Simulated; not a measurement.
# Structure of Zn₈Cu₅

Zn₈Cu₅ (space group I4̄3m, No. 217), with a = 8.736 Å. The picture shows the structure after relaxing cell and atoms with r²SCAN.

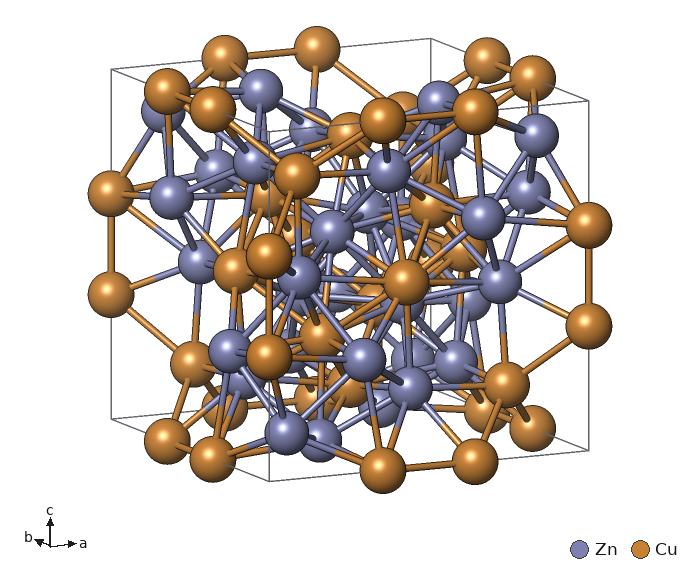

Thin lines mark the conventional cell.

Of the 32 Zn atoms in the cell, 8 have six Cu and six Zn neighbours, nine at 2.54–2.61 Å and three at 2.70 Å. The other 24 have six Cu and five Zn neighbours, eight at 2.50–2.61 Å and three at 2.78 Å. Of the 20 Cu atoms in the cell, 8 have nine Zn and three Cu neighbours, nine at 2.51–2.58 Å and three at 2.67 Å. The other 12 have ten Zn and three Cu neighbours, 2.50–2.78 Å away.

The conventional cell holds 4 formula units in 666.7 Å³, which makes a density of 8.38 g/cm³. Whether Zn₈Cu₅ takes this structure at room conditions isn't tested here.

The run (cell relaxation, r2SCAN, Zn8Cu5, 26 atoms, k-mesh 6×6×6, cutoff 500 eV) took 5.5 min on 4 threads of Arm Neoverse V2, shared host.
